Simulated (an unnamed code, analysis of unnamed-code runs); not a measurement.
**Local vibrational mode of the U centre (hydride ion on a halide site) in LiF (PBE)**

Aim: the local vibrational mode of the U centre (hydride ion on a halide site) in LiF, to be set beside the measurement. Set-up: PBE, 32-site cell, PBE lattice, 420 eV, k: the single point 1/4 1/4 1/4, charge +1. The model is a cell of 32 host atoms with 1 F taken out and 1 H put in. The frequencies come from force constants among the defect atom and its neighbours, with the masses of the isotopes named.

Measured beforehand: Threefold local mode of H-: 1024 cm⁻¹, by infrared absorption (4.2-77 K) (quoted in “Electronic Absorption and Internal and External Vibrational Data of Atomic and Molecular Ions Doped in Alkali Halide Crystals (NSRDS-NBS 52)”, 1974, S. C. Jain, A. V. R. Warrier, S. K. Agarwal, quoting earlier work (1969)). Threefold local mode of D-: 746 cm⁻¹, by infrared absorption (4.2-77 K) (quoted in “Electronic Absorption and Internal and External Vibrational Data of Atomic and Molecular Ions Doped in Alkali Halide Crystals (NSRDS-NBS 52)”, 1974, S. C. Jain, A. V. R. Warrier, S. K. Agarwal, quoting earlier work (1969)).

Calculated with the unnamed code; plane-wave PAW DFT, PBE; relaxation of all atoms of a defect supercell.

### 1. The structure

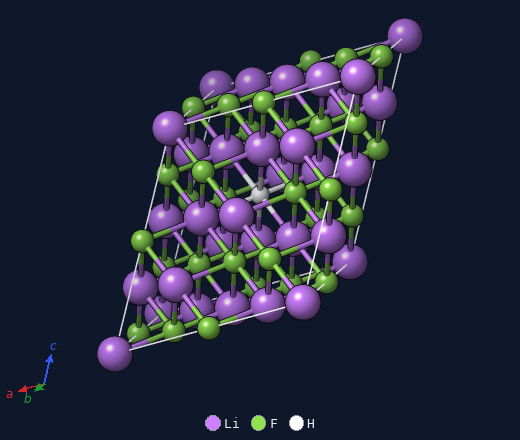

The starting structure, seen from a free direction (lithium purple, fluorine green, hydrogen white). Some periodic images of atoms are drawn too.

The cell holds 32 atoms: 16 Li, 15 F and 1 H. Its edges and angles: a = 7.044 Å, b = 7.044 Å, c = 7.044 Å, α = 109.5°, β = 109.5°, γ = 109.5°. It derives from LiF (space group Fm-3m). Nearest the centre at fractional (0.500, 0.500, 0.500): H27 at 0.00 Å, Li16 at 2.03 Å, Li15 at 2.03 Å, Li6 at 2.03 Å, Li7 at 2.03 Å, Li12 at 2.03 Å, Li10 at 2.03 Å, F21 at 2.88 Å. The cell carries charge +1.

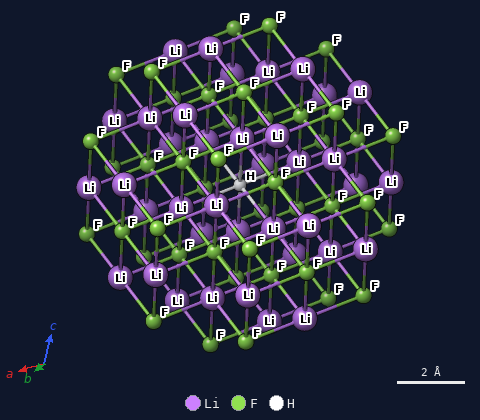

The atoms within 5 Å of the centre.

The host's primitive cell comes from a first run (plane-wave PAW DFT, PBE; relaxation of the host's cell and atoms): vectors of 2.876, 2.876 and 2.876 Å. That is 8.41 Å³ an atom, 2.9 % over the diffraction cell's volume. The supercell is built on it.

### 2. Relaxation, charge +1

Every later number rests on the structure around the defect, so the atoms are relaxed at the host's lattice first.

Input file relax/input.yaml:

```yaml
relax:
  f_tol: 0.01
  max_steps: 80
  escape_saddle: false
crystal:
  lattice:
    - [-4.06712876, 4.06712876, 4.06712876]
    - [4.06712876, -4.06712876, 4.06712876]
    - [4.06712876, 4.06712876, -4.06712876]
  atoms:
    - { symbol: Li, position: [0.0, 0.0, 0.0] }
    - { symbol: Li, position: [0.0, 0.25, 0.75] }
    - { symbol: Li, position: [0.0, 0.5, 0.5] }
    - { symbol: Li, position: [0.0, 0.75, 0.25] }
    - { symbol: Li, position: [0.25, 0.0, 0.75] }
    - { symbol: Li, position: [0.25, 0.25, 0.5] }
    - { symbol: Li, position: [0.25, 0.5, 0.25] }
    - { symbol: Li, position: [0.25, 0.75, 0.0] }
    - { symbol: Li, position: [0.5, 0.0, 0.5] }
    - { symbol: Li, position: [0.5, 0.25, 0.25] }
    - { symbol: Li, position: [0.5, 0.5, 0.0] }
    - { symbol: Li, position: [0.5, 0.75, 0.75] }
    - { symbol: Li, position: [0.75, 0.0, 0.25] }
    - { symbol: Li, position: [0.75, 0.25, 0.0] }
    - { symbol: Li, position: [0.75, 0.5, 0.75] }
    - { symbol: Li, position: [0.75, 0.75, 0.5] }
    - { symbol: F, position: [0.0, 0.0, 0.5] }
    - { symbol: F, position: [0.0, 0.25, 0.25] }
    - { symbol: F, position: [0.0, 0.5, 0.0] }
    - { symbol: F, position: [0.0, 0.75, 0.75] }
    - { symbol: F, position: [0.25, 0.0, 0.25] }
    - { symbol: F, position: [0.25, 0.25, 0.0] }
    - { symbol: F, position: [0.25, 0.5, 0.75] }
    - { symbol: F, position: [0.25, 0.75, 0.5] }
    - { symbol: F, position: [0.5, 0.0, 0.0] }
    - { symbol: F, position: [0.5, 0.25, 0.75] }
    - { symbol: H, position: [0.5, 0.5, 0.5] }
    - { symbol: F, position: [0.5, 0.75, 0.25] }
    - { symbol: F, position: [0.75, 0.0, 0.75] }
    - { symbol: F, position: [0.75, 0.25, 0.5] }
    - { symbol: F, position: [0.75, 0.5, 0.25] }
    - { symbol: F, position: [0.75, 0.75, 0.0] }
total_charge: 1
basis:
  ecutwfc: 420
  xc_grid: 2
hamiltonian:
  xc: pbe
kpoints:
  mp_grid: { grid: [1, 1, 1], shift: [0.25, 0.25, 0.25] }
magnetization:
  spin_polarized: true
  initial_magnetization: 1
  spin_locking: { lock_magnetization: hard }
scf:
  occupations: { method: fermi_dirac, width: 0.01 }
  max_iter: 100
output:
  forces: true
checkpoint:
  write: "../relax.run"
  compress: false
  write_wavefunctions: true
  write_every: 100000
```

Launch:

```
dft run input.yaml --threads 2 --pin off --max-ram 3768MiB --backend cpu --events-out ev --progress --plain --runs-dir out
```

Numbers of over 12 decimals in the logs are rounded to 6 here.

The program printed:

```text
[... repeated set-up lines and file paths are left out, and long positions are rounded to six places ...]
Engine: dft, aarch64-unknown-linux-gnu
Pseudopotentials: kind: paw
Pseudopotential: Li, paw, valence charge 3, recommended cutoff 420 eV (normal), Li.paw
Pseudopotential: F, paw, valence charge 7, recommended cutoff 420 eV (normal), F.paw
Pseudopotential: H, paw, valence charge 1, recommended cutoff 420 eV (normal), H.paw
Functional definition: PBE
  parameter kappa = 0.804
  parameter beta = 0.066725
  exchange = pbe_x(kappa = kappa, mu = beta*pi^2/3)
  correlation = pbe_c(beta = beta)
Crystal: 32 atoms, lattice volume = 269.106 Å³
Basis set: ecut = 420 eV, 5281 PW (Γ), exchange–correlation on 96×96×96 points (8 copies of the dense FFT grid, shifted against one another)
Bands: 109, of which v1, the nominal top of the filled ones, is band 77 counted from 1 (76 counted from 0)
Symmetry: 48 space group operations
Space group: Im-3m (ITA 229), of the structure as read, at distance tolerance 6.5e-5 Å
Magnetic group: BNS 229.140 (UNI 1642), of the structure as read, at distance tolerance 6.5e-5 Å
k-points: 1
Non-local potential: Li, projectors of the file, l = 0: 3, l = 1: 2, l = 2: 1
Non-local potential: F, projectors of the file, l = 0: 2, l = 1: 2, l = 2: 1
Non-local potential: H, projectors of the file, l = 0: 2, l = 1: 1
PAW form: soft (Blöchl's): semilocal exchange-correlation on the pseudo side does not see the compensation charge
PAW one-centre angular grid: Li, 110 points (default); XC on 64 Gauss nodes
PAW one-centre angular grid: F, 110 points (default); XC on 64 Gauss nodes
PAW one-centre angular grid: H, 110 points (default); XC on 64 Gauss nodes
Initial density: superposition of atomic densities (chi_scale 0.1, normalization cell, long waves kept (reshape's long-wave potential 0.28 eV rms))
Starting moments: Σ|m| = 1 μB on 32 of 32 sites
Initial wavefunctions: pseudopotential atomic-orbital guess
Functional: x = pbe(κ = 0.804, μ = 0.219515), c = pbe(β = 0.066725)
SCF iter   1: F=—  HF=-15465.442819 eV  |F-HF|=—  |Δ(HF+E_count)|=         —  Δρ=3.63e-2 (↑2.85e-2 ↓3.63e-2)  dr2=8.37e0  dr2_m=8.11e-2  M=1.000 μB ∫|m|=1.006 μB  β_m=0.30  ethr=3.10e-3  ⟨swp⟩=5.0  Hψ=856  notcnv=0  defer=34
preconditioner: auto → Resta (q_TF=auto, 2.483 Å⁻¹)  ε∞=2.7  [insulator: Δε(μ)=8.647 eV  Ē_g=18.866 eV  σ=0.010 eV  W_gap=0.75  n_scr=78 (ndim 8)  ℏωp=24.9 eV  f_vac=0.000  D(μ)=78.27/eV (n_scr^D=1744)  ε∞_Penn≈2.7]
spin=Collinear: Resta preconditioning applied to the charge; magnetization (m = ρ↑ − ρ↓) channel mixes plain (no charge-response kernel on spin).
SCF iter   2: F=—  HF=-15465.178721 eV  |F-HF|=—  |Δ(HF+E_count)|=   2.64e-1  Δρ=2.69e-2 (↑2.09e-2 ↓2.69e-2)  dr2=2.90e0  dr2_m=2.33e-1  M=1.000 μB ∫|m|=1.027 μB  β_m=0.40  ethr=3.10e-3  ⟨swp⟩=2.0  Hψ=266  notcnv=0  defer=50
SCF iter   3: F=—  HF=-15465.405862 eV  |F-HF|=—  |Δ(HF+E_count)|=   2.27e-1  Δρ=1.72e-2 (↑1.38e-2 ↓1.72e-2)  dr2=1.28e0  dr2_m=1.10e-1  M=1.000 μB ∫|m|=1.029 μB  β_m=0.62  ethr=1.89e-3  ⟨swp⟩=2.0  Hψ=228  notcnv=0  defer=50
SCF iter   4: F=—  HF=-15465.637136 eV  |F-HF|=—  |Δ(HF+E_count)|=   2.31e-1  Δρ=4.19e-3 (↑4.06e-3 ↓4.19e-3)  dr2=1.16e-1  dr2_m=4.53e-3  M=1.000 μB ∫|m|=1.044 μB  β_m=0.61  ethr=8.35e-4  ⟨swp⟩=3.0  Hψ=388  notcnv=0  defer=50
SCF iter   5: F=—  HF=-15465.643990 eV  |F-HF|=—  |Δ(HF+E_count)|=   6.85e-3  Δρ=1.33e-3 (↑1.01e-3 ↓1.33e-3)  dr2=1.76e-2  dr2_m=9.29e-4  M=1.000 μB ∫|m|=1.048 μB  β_m=0.76  ethr=7.58e-5  ⟨swp⟩=2.0  Hψ=280  notcnv=0  defer=50
SCF iter   6: F=—  HF=-15465.648885 eV  |F-HF|=—  |Δ(HF+E_count)|=   4.89e-3  Δρ=6.36e-4 (↑3.05e-4 ↓6.36e-4)  dr2=1.96e-3  dr2_m=2.12e-4  M=1.000 μB ∫|m|=1.046 μB  β_m=0.70  ethr=1.15e-5  ⟨swp⟩=2.5  Hψ=359  notcnv=0  defer=50
SCF iter   7: F=—  HF=-15465.648659 eV  |F-HF|=—  |Δ(HF+E_count)|=   2.25e-4  Δρ=4.05e-4 (↑1.09e-4 ↓4.05e-4)  dr2=7.47e-4  dr2_m=9.59e-5  M=1.000 μB ∫|m|=1.046 μB  β_m=0.85  ethr=1.28e-6  ⟨swp⟩=2.0  Hψ=274  notcnv=0  defer=50
SCF iter   8: F=—  HF=-15465.648643 eV  |F-HF|=—  |Δ(HF+E_count)|=   1.66e-5  Δρ=1.95e-4 (↑3.75e-5 ↓1.95e-4)  dr2=2.18e-4  dr2_m=2.74e-5  M=1.000 μB ∫|m|=1.047 μB  β_m=0.88  ethr=4.88e-7  ⟨swp⟩=2.0  Hψ=269  notcnv=0  defer=50
SCF iter   9: F=—  HF=-15465.648635 eV  |F-HF|=—  |Δ(HF+E_count)|=   8.35e-6  Δρ=1.09e-4 (↑9.86e-6 ↓1.09e-4)  dr2=6.26e-5  dr2_m=7.52e-6  M=1.000 μB ∫|m|=1.047 μB  β_m=0.94  ethr=1.43e-7  ⟨swp⟩=2.0  Hψ=240  notcnv=0  defer=50
SCF iter  10: F=-15465.648633 eV  HF=-15465.648633 eV  |F-HF|=1.37e-7  |Δ(HF+E_count)|=   1.90e-6  Δρ=5.36e-6 (↑5.20e-6 ↓5.36e-6)  dr2=1.59e-7  dr2_m=5.34e-9  M=1.000 μB ∫|m|=1.047 μB  ethr=1.63e-9  ⟨swp⟩=2.0  Hψ=610  notcnv=0
SCF 1 converged in 10 iterations: F = -15465.648633 eV  dr2 = 1.59e-7
  greatest PAW one-centre occupation: 1.000 electrons in one spin orbital (limit 2), on the Li atom at site 15 (counted from 0), in its partial waves of l = 0
relax step   1: F+E_penalty+E_count = -15465.64863280 eV  Δ(F+E_penalty+E_count) = +0.000e0 eV  max|allowed force component| = 1.283e0 eV/Å  Δτ_max = 0.0000 Å  (10 SCF iters, dr2 threshold 2.50e-6 eV, accepted)
[... the SCF cycles and remarks between the steps are left out from here to the last step ...]
relax step   2: F+E_penalty+E_count = -15466.39893538 eV  Δ(F+E_penalty+E_count) = -7.503e-1 eV  max|allowed force component| = 6.319e-1 eV/Å  Δτ_max = 0.1059 Å  (6 SCF iters, dr2 threshold 1.00e-4 eV, accepted)
relax step   3: F+E_penalty+E_count = -15466.58229819 eV  Δ(F+E_penalty+E_count) = -1.834e-1 eV  max|allowed force component| = 1.178e-1 eV/Å  Δτ_max = 0.0963 Å  (6 SCF iters, dr2 threshold 2.50e-5 eV, accepted)
relax step   4: F+E_penalty+E_count = -15466.58788694 eV  Δ(F+E_penalty+E_count) = -5.589e-3 eV  max|allowed force component| = 8.542e-4 eV/Å  Δτ_max = 0.0138 Å  (5 SCF iters, dr2 threshold 8.67e-7 eV, accepted)
iter 1 solved again at ethr=2.69e-10 eV; its pass at ethr=3.10e-3 eV (dr2=4.11e-7 eV) is discarded
SCF iter   1: F=—  HF=-15466.587887 eV  |F-HF|=—  |Δ(HF+E_count)|=         —  Δρ=8.38e-6 (↑8.28e-6 ↓8.38e-6)  dr2=4.09e-7  dr2_m=2.11e-9  M=1.000 μB ∫|m|=1.035 μB  β_m=0.30  ethr=2.69e-10  ⟨swp⟩=1.0  Hψ=610  notcnv=0  defer=54
SCF iter   2: F=—  HF=-15466.587887 eV  |F-HF|=—  |Δ(HF+E_count)|=   2.46e-8  Δρ=4.09e-6 (↑4.09e-6 ↓3.89e-6)  dr2=1.04e-7  dr2_m=1.37e-9  M=1.000 μB ∫|m|=1.035 μB  β_m=0.42  ethr=2.68e-10  ⟨swp⟩=2.0  Hψ=238  notcnv=0  defer=54
SCF iter   3: F=-15466.587887 eV  HF=-15466.587887 eV  |F-HF|=2.83e-8  |Δ(HF+E_count)|=   5.46e-8  Δρ=1.95e-6 (↑1.95e-6 ↓1.68e-6)  dr2=2.78e-8  dr2_m=5.42e-10  M=1.000 μB ∫|m|=1.035 μB  ethr=6.54e-11  ⟨swp⟩=3.0  Hψ=470  notcnv=0
SCF 5 converged in 3 iterations: F = -15466.587887 eV  dr2 = 2.78e-8
relax step   5: F+E_penalty+E_count = -15466.58788713 eV  Δ(F+E_penalty+E_count) = -1.909e-7 eV  max|allowed force component| = 8.294e-4 eV/Å  Δτ_max = 0.0000 Å  (3 SCF iters, accepted)
NSCF: frozen V_eff on 1 k-points
the band table was solved once a step of the walk had ended and its energy, with any forces and stress, was formed, with the checks that follow a solve (1080 applications of the Hamiltonian). They found nothing against the state; [...]
SCF converged after 3 iterations
Magnetization: 1.0000 μB (77.0000 up, 76.0000 down)
Absolute magnetization: 1.0351 μB (∫|ρ↑−ρ↓|, with the PAW one-centre terms)
Spin contamination: 0.0016 ħ² per cell (⟨S²⟩ above its minimum at these occupations)
Per-site moments (μB) at R_I (Å): [(-0.000140589, 0.839038), (0.000351251, 0.83884530675), (-0.000140589, 0.839038), [... 29 left out ...]
Free energy (F): -15466.587887 eV
Harris-Foulkes:  -15466.587887 eV  (|F-HF|=2.83e-8)
Internal energy: -15466.587887 eV  (E = F + TS)
E sigma→0 (E₀):  -15466.587887 eV
Fermi energy:    2.106643 (↑ 5.424674, ↓ 2.105365) eV
--- Per-component energies (eV) ---
  E_band       = -1900.486015
  E_kinetic    = 3478.858782
  E_local      = -10288.768023  (includes V_loc(G=0)·N_el)
  E_nonlocal   = 571.635826
  E_hartree    = 3657.688032
  E_xc         = -1388.205685
  E_vxc        = -1780.504308  (∫ρ·V_xc dr)
  E_paw        = -3346.546486  (= ΣΔE_a)
  E_vpaw       = -1197.119165  (= ΣTr[D̂ρ^β])
  E_aug_tail   = 0.031897  (compensation charges beyond the density's cutoff)
  E_ewald      = -8151.282231
  E_smearing   = -0.000000  (= −TS)
  E_closure    = 0.000000  (closes the sum)
  E_deformation_potential = 14.895230  (in the stress; not in F)
  Σ components = -15466.587887   (vs F -15466.587887, Δ=0.00e0)
--- Forces (eV/Å), atoms counted from 1 ---
  atom   1  Li     0.00000000    -0.00000000    -0.00000000
  atom   2  Li     0.00000000     0.00000000    -0.00000000
  atom   3  Li     0.00000000    -0.00000000     0.00000000
  atom   4  Li     0.00000000    -0.00000000     0.00000000
  atom   5  Li     0.00000000    -0.00000000     0.00000000
  atom   6  Li     0.00000000    -0.00000000     0.00038159
  atom   7  Li     0.00000000     0.00038159     0.00000000
  atom   8  Li     0.00000000    -0.00000000    -0.00000000
  atom   9  Li     0.00000000    -0.00000000     0.00000000
  atom  10  Li     0.00038159    -0.00000000    -0.00000000
  atom  11  Li     0.00000000    -0.00000000     0.00000000
  atom  12  Li    -0.00038159     0.00000000    -0.00000000
  atom  13  Li     0.00000000    -0.00000000     0.00000000
  atom  14  Li     0.00000000     0.00000000     0.00000000
  atom  15  Li    -0.00000000    -0.00038159    -0.00000000
  atom  16  Li    -0.00000000     0.00000000    -0.00038159
  atom  17  F      0.00000000    -0.00000000    -0.00000000
  atom  18  F     -0.00000000     0.00082940     0.00082940
  atom  19  F      0.00000000    -0.00000000    -0.00000000
  atom  20  F      0.00000000    -0.00082940    -0.00082940
  atom  21  F      0.00082940     0.00000000     0.00082940
  atom  22  F      0.00082940     0.00082940     0.00000000
  atom  23  F     -0.00082940    -0.00000000     0.00082940
  atom  24  F     -0.00082940     0.00082940    -0.00000000
  atom  25  F      0.00000000     0.00000000    -0.00000000
  atom  26  F      0.00000000    -0.00082940     0.00082940
  atom  27  H      0.00000000    -0.00000000     0.00000000
  atom  28  F     -0.00000000     0.00082940    -0.00082940
  atom  29  F     -0.00082940    -0.00000000    -0.00082940
  atom  30  F      0.00082940    -0.00082940    -0.00000000
  atom  31  F      0.00082940     0.00000000    -0.00082940
  atom  32  F     -0.00082940    -0.00082940    -0.00000000
  max |Σ_I F_I| component: 1.08e-18 eV/Å
--- Band table (eV) ---
  k-point 0 ↑: bands = ["-40.3449", "-40.3449", "-40.3449", "-40.3234", [... 101 left out ...] "17.9648", "17.9648", "17.9648", "17.9877"]
  k-point 0 ↓: bands = ["-40.3445", "-40.3445", "-40.3445", "-40.3231", [... 101 left out ...] "18.0153", "18.0153", "18.0153", "18.0932"]
--- Relaxed structure (5 steps of the walk, 5 accepted, 0 SCFs on fresh bases) ---
  F+E_penalty+E_count = -15466.58788713 eV   max|allowed force component| = 8.294e-4 eV/Å
  atoms:
    - { symbol: Li, position: [-5.2815528619676775e-19, -4.531805610268799e-19, -3.6820920583433984e-19] }
    - { symbol: Li, position: [0.0, 0.250000, 0.75] }
    - { symbol: Li, position: [-5.281552861967676e-19, 0.5, 0.5] }
    - { symbol: Li, position: [0.0, 0.75, 0.250000] }
    - { symbol: Li, position: [0.250000, 0.0, 0.75] }
    - { symbol: Li, position: [0.226848, 0.226848, 0.5] }
    - { symbol: Li, position: [0.226848, 0.5, 0.226848] }
    - { symbol: Li, position: [0.250000, 0.75, 0.0] }
    - { symbol: Li, position: [0.5, -4.5318056102687995e-19, 0.5] }
    - { symbol: Li, position: [0.5, 0.226848, 0.226848] }
    - { symbol: Li, position: [0.5, 0.5, -3.6820920583433984e-19] }
    - { symbol: Li, position: [0.500000, 0.773152, 0.773152] }
    - { symbol: Li, position: [0.75, 0.0, 0.250000] }
    - { symbol: Li, position: [0.75, 0.250000, 0.0] }
    - { symbol: Li, position: [0.773152, 0.500000, 0.773152] }
    - { symbol: Li, position: [0.773152, 0.773152, 0.5] }
    - { symbol: F, position: [0.0, 0.0, 0.5] }
    - { symbol: F, position: [0.007582, 0.253791, 0.253791] }
    - { symbol: F, position: [0.0, 0.5, 0.0] }
    - { symbol: F, position: [-0.007582, 0.746209, 0.746209] }
    - { symbol: F, position: [0.253791, 0.007582, 0.253791] }
    - { symbol: F, position: [0.253791, 0.253791, 0.007582] }
    - { symbol: F, position: [0.253791, 0.500000, 0.746209] }
    - { symbol: F, position: [0.253791, 0.746209, 0.500000] }
    - { symbol: F, position: [0.5, 0.0, 0.0] }
    - { symbol: F, position: [0.500000, 0.253791, 0.746209] }
    - { symbol: H, position: [0.5, 0.5, 0.5] }
    - { symbol: F, position: [0.500000, 0.746209, 0.253791] }
    - { symbol: F, position: [0.746209, -0.007582, 0.746209] }
    - { symbol: F, position: [0.746209, 0.253791, 0.500000] }
    - { symbol: F, position: [0.746209, 0.500000, 0.253791] }
    - { symbol: F, position: [0.746209, 0.746209, -0.007582] }
```

Wall time 22 s (2 threads of Arm Neoverse N1, shared host); peak memory 0.59 GiB; 41 s of CPU time.

The run converged, but on settings that a careful run would not use, so its numbers are not the defect's.

(Part 1 of 2 ends here.)

[Logs are printed without paths, hosts, clocks, repeated set-up lines and the standing remarks that a program may print on its own settings, such as how far it seeks lower states.]

[Hosts, paths, dates, database ids (printed as entryN), source tags and the programs' standing remarks are cut or masked in the printed files.]

[For some hosts the program warned that the k-mesh of the response run may be too coarse for force constants and the static dielectric constant; such warnings are not shown here.]
